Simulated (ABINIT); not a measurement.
# GaAs (F-43m): a self-consistent loop beyond G0W0, cycle by cycle, part 3 of 3

Aim: iterate the self-energy on GaAs (F-43m) and follow the gap from cycle to cycle.

ABINIT 10.8.3; PBE and many-body steps on it, plane waves. Known limits of the many-body steps: not at the basis limit; mesh may overstate the screening; screening runs away on this mesh; no spin-orbit coupling; coarse k mesh.

So far. Step 11 (Self-consistent COHSEX, cycle 3): Against the cycle before, the gap moves by +0.025 eV.

### 14. Self-consistent COHSEX, cycle 4

This step: self-consistent COHSEX on PBE, plane waves, norm-conserving pseudopotentials.

File run.abi:

```
acell 3*1.0 Angstrom
rprim 
  0.000000000000 2.826850000000 2.826850000000
  2.826850000000 0.000000000000 2.826850000000
  2.826850000000 2.826850000000 -0.000000000000
ntypat 2
znucl 31 33
natom 2
typat 1 2
xred 
  0.000000000000 0.000000000000 0.000000000000
  0.250000000000 0.250000000000 0.250000000000
pp_dirpath "pseudos"
pseudos "Ga.upf, As.upf"
ecut 45
ngkpt 4 4 4
nshiftk 1
shiftk 0 0 0
kptopt 1
chksymbreak 0
istwfk *1
occopt 1
irdwfk 1
optdriver 4
nband 95
gwcalctyp 27
ecutsigx 45
symsigma 0
nkptgw 8
kptgw 
  0.0000000000 0.0000000000 0.0000000000
  0.2500000000 0.0000000000 0.0000000000
  0.5000000000 0.0000000000 0.0000000000
  0.2500000000 0.2500000000 0.0000000000
  0.5000000000 0.2500000000 0.0000000000
  -0.2500000000 0.2500000000 0.0000000000
  0.5000000000 0.5000000000 0.0000000000
  -0.2500000000 0.5000000000 0.2500000000
bdgw 
  20 32
  20 32
  20 32
  20 32
  20 32
  20 32
  20 32
  20 32
ecuteps 5
irdscr 1
irdqps 1
rhoqpmix 0.3
indata_prefix "in"
outdata_prefix "out"
tmpdata_prefix "tmp"
```

On the command line:

```console
$ OMP_NUM_THREADS=1 mpirun -n 4 abinit run.abi > log
```

Numbers of over 12 decimals in the logs are rounded to 6 here.

The program printed:

```text
.Version 10.8.3 of ABINIT. v10.8.2 released Aug 2026.

 Symmetries : space group F-4 3 m (#216); Bravais cF (face-center cubic)
[... echo of the input left out ...]
== DATASET  1 ==================================================================
-   mpi_nproc: 4, omp_nthreads: 1 (-1 if OMP is not activated)

--- !DatasetInfo
iteration_state: {dtset: 1, }
dimensions: {natom: 2, nkpt: 8, mband: 95, nsppol: 1, nspinor: 1, nspden: 1, mpw: 4477, }
cutoff_energies: {ecut:  45.0, pawecutdg:  -1.0, }
[...]
.  kptgw no:  3; Maximum DeltaE = (   0.015   0.000) for band index:  8
[...]
.  kptgw no:  7; Maximum DeltaE = (   0.008   0.000) for band index:  8
.  kptgw no:  8; Maximum DeltaE = (   0.012   0.000) for band index:  5

== END DATASET(S) ==============================================================
================================================================================

 -outvars: echo values of variables after computation  --------
           etotal      0.0000000000E+00
            nband          95
             nkpt           8
          spgroup         216
 [... the other variables as echoed above ...]

 Calculation completed.
```

It took 77 s on 4 MPI ranks of Intel Xeon Platinum 8488C (Sapphire Rapids), shared host; peak memory 1.4 GiB.

Numbers from this step:

| Property | Result |
| --- | --- |
| quasiparticle gap on the mesh | 1.618 eV |
| gap of the density functional on the mesh | 0.5078 eV |
| k of the valence top | 0, 0, 0 |
| k of the conduction bottom | 0, 0, 0 |
| least direct quasiparticle gap on the computed points | 1.618 eV |

Against the cycle before, the gap moves by −0.011 eV.

### 15. Screening, 4×4×4 mesh, 95 bands, screening to 136.1 eV

This step: RPA screening on PBE, plane waves, norm-conserving pseudopotentials.

File run.abi:

```
acell 3*1.0 Angstrom
rprim 
  0.000000000000 2.826850000000 2.826850000000
  2.826850000000 0.000000000000 2.826850000000
  2.826850000000 2.826850000000 -0.000000000000
ntypat 2
znucl 31 33
natom 2
typat 1 2
xred 
  0.000000000000 0.000000000000 0.000000000000
  0.250000000000 0.250000000000 0.250000000000
pp_dirpath "pseudos"
pseudos "Ga.upf, As.upf"
ecut 45
ngkpt 4 4 4
nshiftk 1
shiftk 0 0 0
kptopt 1
chksymbreak 0
istwfk *1
occopt 1
irdwfk 1
optdriver 3
nband 95
ecuteps 5
inclvkb 2
awtr 1
symchi 1
gwcalctyp 27
nfreqre 1
nfreqim 0
mbpt_sciss 1.227 eV
nqptdm 1
qptdm 
  0 0 0
indata_prefix "in"
outdata_prefix "out"
tmpdata_prefix "tmp"
```

The program printed:

```text
.Version 10.8.3 of ABINIT. v10.8.2 released Aug 2026.

 Symmetries : space group F-4 3 m (#216); Bravais cF (face-center cubic)
[... echo of the input left out ...]
== DATASET  1 ==================================================================
-   mpi_nproc: 4, omp_nthreads: 1 (-1 if OMP is not activated)

--- !DatasetInfo
iteration_state: {dtset: 1, }
dimensions: {natom: 2, nkpt: 8, mband: 95, nsppol: 1, nspinor: 1, nspden: 1, mpw: 4477, }
cutoff_energies: {ecut:  45.0, pawecutdg:  -1.0, }
[...]
[... chi0 elements left out ...]
 For q-point:  0.000010 0.000020 0.000030
  dielectric constant =  52.1924
  dielectric constant without local fields =  54.1326

  Average fulfillment of the sum rule on Im[epsilon] for q-point    1 :     31.28  [%]
[... wings left out ...]
== END DATASET(S) ==============================================================
================================================================================

 -outvars: echo values of variables after computation  --------
           etotal      0.0000000000E+00
            nband          95
             nkpt           8
          spgroup         216
 [... the other variables as echoed above ...]

 Calculation completed.
```

The job ended after 7.2 s (4 MPI ranks; peak memory 0.99 GiB; 28 s of CPU time).

Numbers from this step:

| Quantity | Value |
| --- | --- |
| ε∞ with local fields, on this mesh, along the program's q direction | 52.19 |
| the same without local fields | 54.13 |
| plasma frequency | 36.65 eV |
| plane waves in the screening matrix | 169 |

This screening uses the functional's bands under a rigid shift, the mean opening of the cycle before.

### 16. Screening, 4×4×4 mesh, 95 bands, screening to 136.1 eV

This step: RPA screening on PBE from quasiparticle energies and orbitals, plane waves, norm-conserving pseudopotentials.

run.abi: that of step 15 with these lines changed.

```diff
@@ -32,6 +32,12 @@
 nfreqim 0
-mbpt_sciss 1.227 eV
-nqptdm 1
+irdqps 1
+nqptdm 7
 qptdm 
-  0 0 0
+  0.2500000000 0.0000000000 0.0000000000
+  0.5000000000 0.0000000000 0.0000000000
+  0.2500000000 0.2500000000 0.0000000000
+  0.5000000000 0.2500000000 0.0000000000
+  -0.2500000000 0.2500000000 0.0000000000
+  0.5000000000 0.5000000000 0.0000000000
+  -0.2500000000 0.5000000000 0.2500000000
 indata_prefix "in"
```

File mrgscr.stdin:

```
2
merged
q0_SCR
out_SCR
1
```

On the command line:

```console
$ OMP_NUM_THREADS=1 mpirun -n 4 abinit run.abi > log; mrgscr < mrgscr.stdin
```

The program printed:

```text
.Version 10.8.3 of ABINIT. v10.8.2 released Aug 2026.

 Symmetries : space group F-4 3 m (#216); Bravais cF (face-center cubic)
[... echo of the input left out ...]
== DATASET  1 ==================================================================
-   mpi_nproc: 4, omp_nthreads: 1 (-1 if OMP is not activated)

--- !DatasetInfo
iteration_state: {dtset: 1, }
dimensions: {natom: 2, nkpt: 8, mband: 95, nsppol: 1, nspinor: 1, nspden: 1, mpw: 4477, }
cutoff_energies: {ecut:  45.0, pawecutdg:  -1.0, }
[...]
q-point number  1        q = ( 0.250000, 0.000000, 0.000000) [r.l.u.]
--------------------------------------------------------------------------------
[... chi0 elements left out ...]
  Average fulfillment of the sum rule on Im[epsilon] for q-point    2 :     38.20  [%]

--------------------------------------------------------------------------------
  q-point number  2        q = ( 0.500000, 0.000000, 0.000000) [r.l.u.]
--------------------------------------------------------------------------------
[... chi0 elements left out ...]
  Average fulfillment of the sum rule on Im[epsilon] for q-point    3 :     35.15  [%]

 [... 5 further q-points ...]
```

The job ended after 32 s (4 MPI ranks; peak memory 1.1 GiB; 2.1 min of CPU time).

This step gave:

| Quantity | Value |
| --- | --- |
| plasma frequency | 36.65 eV |
| plane waves in the screening matrix | 169 |

This screening reads the quasiparticle levels of the cycle before.

### 17. Self-consistent COHSEX, cycle 5

This step: self-consistent COHSEX on PBE, plane waves, norm-conserving pseudopotentials.

run.abi: that of step 16 with these lines changed.

```diff
@@ -23,14 +23,10 @@
 irdwfk 1
-optdriver 3
+optdriver 4
 nband 95
-ecuteps 5
-inclvkb 2
-awtr 1
-symchi 1
 gwcalctyp 27
-nfreqre 1
-nfreqim 0
-irdqps 1
-nqptdm 7
-qptdm 
+ecutsigx 45
+symsigma 0
+nkptgw 8
+kptgw 
+  0.0000000000 0.0000000000 0.0000000000
   0.2500000000 0.0000000000 0.0000000000
@@ -42,2 +38,15 @@
   -0.2500000000 0.5000000000 0.2500000000
+bdgw 
+  20 32
+  20 32
+  20 32
+  20 32
+  20 32
+  20 32
+  20 32
+  20 32
+ecuteps 5
+irdscr 1
+irdqps 1
+rhoqpmix 0.3
 indata_prefix "in"
```

On the command line:

```console
$ OMP_NUM_THREADS=1 mpirun -n 4 abinit run.abi > log
```

The program printed:

```text
.Version 10.8.3 of ABINIT. v10.8.2 released Aug 2026.

 Symmetries : space group F-4 3 m (#216); Bravais cF (face-center cubic)
[... echo of the input left out ...]
== DATASET  1 ==================================================================
-   mpi_nproc: 4, omp_nthreads: 1 (-1 if OMP is not activated)

--- !DatasetInfo
iteration_state: {dtset: 1, }
dimensions: {natom: 2, nkpt: 8, mband: 95, nsppol: 1, nspinor: 1, nspden: 1, mpw: 4477, }
cutoff_energies: {ecut:  45.0, pawecutdg:  -1.0, }
[...]
.  kptgw no:  3; Maximum DeltaE = (  -0.000  -0.000) for band index:  3
[...]
.  kptgw no:  7; Maximum DeltaE = (  -0.001  -0.000) for band index:  2
.  kptgw no:  8; Maximum DeltaE = (  -0.004   0.000) for band index:  2

== END DATASET(S) ==============================================================
================================================================================

 -outvars: echo values of variables after computation  --------
           etotal      0.0000000000E+00
            nband          95
             nkpt           8
          spgroup         216
 [... the other variables as echoed above ...]

 Calculation completed.
```

Run time: 74 s. Hardware: 4 MPI ranks; peak memory 1.4 GiB; 4.9 min of CPU time.

Numbers from this step:

```
quasiparticle gap on the mesh                         : 1.606 eV
gap of the density functional on the mesh             : 0.5078 eV
k of the valence top                                  : 0, 0, 0
k of the conduction bottom                            : 0, 0, 0
least direct quasiparticle gap on the computed points : 1.606 eV
```

Against the cycle before, the gap moves by −0.012 eV.

### 18. Side by side

Times are wall times on 4 MPI ranks of Intel Xeon Platinum 8488C (Sapphire Rapids), shared host, good to a factor of about two. A run's time includes the screening step that it read.

| run | mesh | bands | screening cutoff (eV) | DFT gap (eV) | gap on the mesh (eV) | direct (eV) | ε∞ used | time |
| --- | --- | --- | --- | --- | --- | --- | --- | --- |
| G0W0 | 4×4×4 | 95 | 136.1 | 0.508 | 1.150 | 1.150 | 140.44 | 43 s |
| self-consistent COHSEX, cycle 1 | 4×4×4 | 95 | 136.1 | 0.508 | 1.418 | 1.418 | 140.44 | 2 min |
| self-consistent COHSEX, cycle 2 | 4×4×4 | 95 | 136.1 | 0.508 | 1.604 | 1.604 | 57.90 | 2 min |
| self-consistent COHSEX, cycle 3 | 4×4×4 | 95 | 136.1 | 0.508 | 1.629 | 1.629 | 52.65 | 2 min |
| self-consistent COHSEX, cycle 4 | 4×4×4 | 95 | 136.1 | 0.508 | 1.618 | 1.618 | 52.00 | 1.9 min |
| self-consistent COHSEX, cycle 5 | 4×4×4 | 95 | 136.1 | 0.508 | 1.606 | 1.606 | 52.19 | 1.9 min |

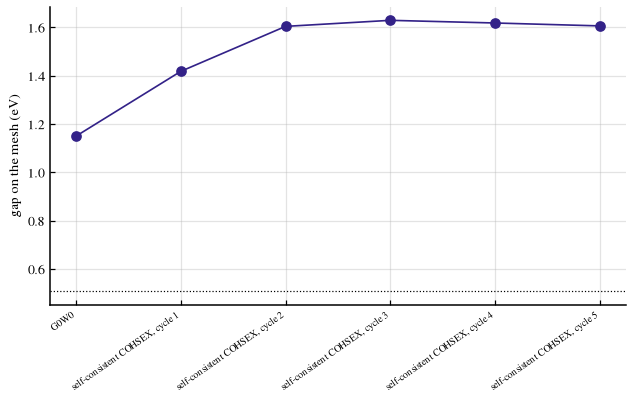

The gap through the cycles; the dotted line is the starting gap.

### 19. Summary of results

```yaml
g0w0: 1.150 eV
self_consistent_cohsex_cycle_1: 1.418 eV
self_consistent_cohsex_cycle_2: 1.604 eV
self_consistent_cohsex_cycle_3: 1.629 eV
self_consistent_cohsex_cycle_4: 1.618 eV
self_consistent_cohsex_cycle_5: 1.606 eV
known_limits: not at the basis limit; mesh may overstate the screening; screening runs away on this mesh; no spin-orbit coupling; coarse k mesh
```

What this shows: Only the bands that the input lists are updated; the others, empty or deep, keep the functional's energies or take a rigid shift. Self-consistent COHSEX ends at 1.61 eV, +0.46 eV from G0W0, after 5 cycles that took 9.2 min beside the first screening; the last moved the gap by 0.012 eV. Against experiment, by self-consistent COHSEX, cycle 5: the direct gap of 1.61 eV lies +0.10 eV from the measured 1.51 eV (exciton, 77 K, 2020); the direct gap of 1.61 eV lies +0.19 eV from the measured 1.42 eV (exciton, 300 K, 2014); the direct gap of 1.61 eV lies +0.19 eV from the measured 1.412 ± 0.01 eV (direct, 300 K, 2008); the direct gap of 1.61 eV lies +0.19 eV from the measured 1.418 ± 0.005 eV (direct, 300 K, 2008). An exciton line or allowed optical edge lies below the quasiparticle gap by the binding energy; a forbidden edge can push the onset above it. These are gaps on the mesh, at modest bands and cutoff. The calculation has static nuclei and no excitons; a measured gap holds zero-point and thermal motion, which mostly lowers it. Bands and cutoff are finite, so the gap is not at the basis limit. The miss can reach some tenths of an eV and take either sign; the mesh is an error of its own. The 4×4×4 mesh is coarse for this cell, which bears on the long-range parts of exchange and screening. For the PBE start: The RPA ε∞ on this mesh reaches over 25; with a narrow direct gap a coarse mesh can overstate it, and the correction is then too small. For the PBE start: On this mesh the RPA ε∞ passes 90, more than nearly any semiconductor shows; a coarse mesh does this where one point with a narrow direct gap carries much weight. The screening is then too strong, and the G0W0 gap should not be taken as the material's. In the updated screening the q = 0 part is built from Kohn-Sham bands under a rigid shift, the other q from the quasiparticle levels. The many-body steps are scalar-relativistic: spin-orbit coupling is not in them.

[Paths, hosts, dates, memory and timing lines, banners, echoed tables and standing remarks are left out of the program output.]

[Logs are printed without paths, hosts, clocks, repeated set-up lines and the standing remarks that a program may print on its own settings, such as how far it seeks lower states.]

[Runs of the session that timed out or met a known fault of the program may be left out.]

[Hosts, paths, dates, database ids (printed as entryN), source tags and the programs' standing remarks are cut or masked in the printed files.]

[G0W0 gaps are taken among the corrected bands and points alone; a level outside them can change the order at an edge.]

[Where the unnamed code stands beside ABINIT at settings called matched, ABINIT's density can come from a denser mesh and the files from another edition; pairs whose starting gaps differed by over 0.03 eV were left out, so agreement reads better than it is.]
